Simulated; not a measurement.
# Mg on the Si site in SiC: how the atoms around it move

Mg on the Si site in SiC, a crystal with space group P6₃mc: charge state +1, in a supercell of 108 atoms whose total spin moment was set to 3 μB. The atoms were relaxed with r²SCAN.

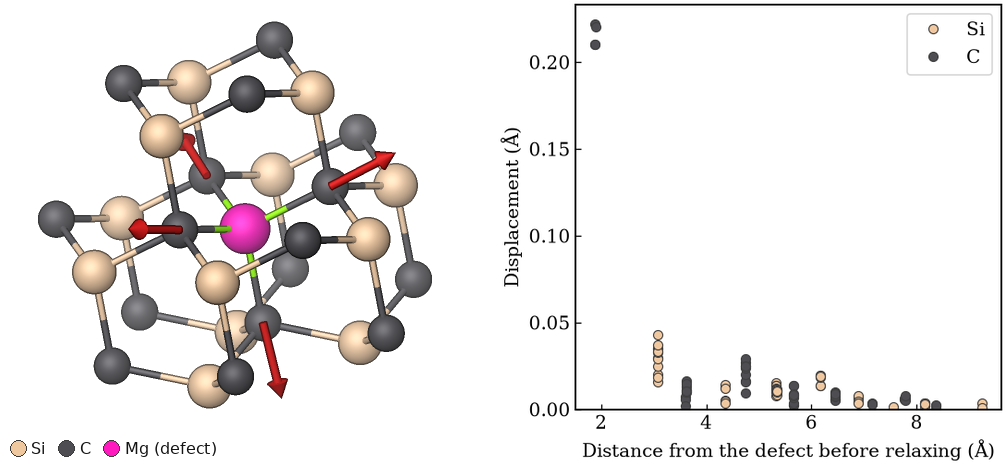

Left: the surroundings of the defect before relaxing, with arrows 7 times as long as the displacements. Right: how far each other atom moves.

The nearest neighbours of the Mg atom are four C. Their distance from it grows from 1.89 to 2.10 Å on average. The largest displacement of another atom is 0.22 Å; beyond 4.6 Å, half the shortest distance between a defect and its periodic image, no atom moves by more than 0.03 Å.

Cost of the run (relaxation of atoms, r2SCAN, spin-polarised, MgSi53C54, 108 atoms, charge +1, k-mesh 1×1×1, cutoff 500 eV): 7.5 min of wall time on 4 threads of Intel Xeon Platinum 8259CL at 2.50GHz (Skylake/Cascade Lake), shared host.
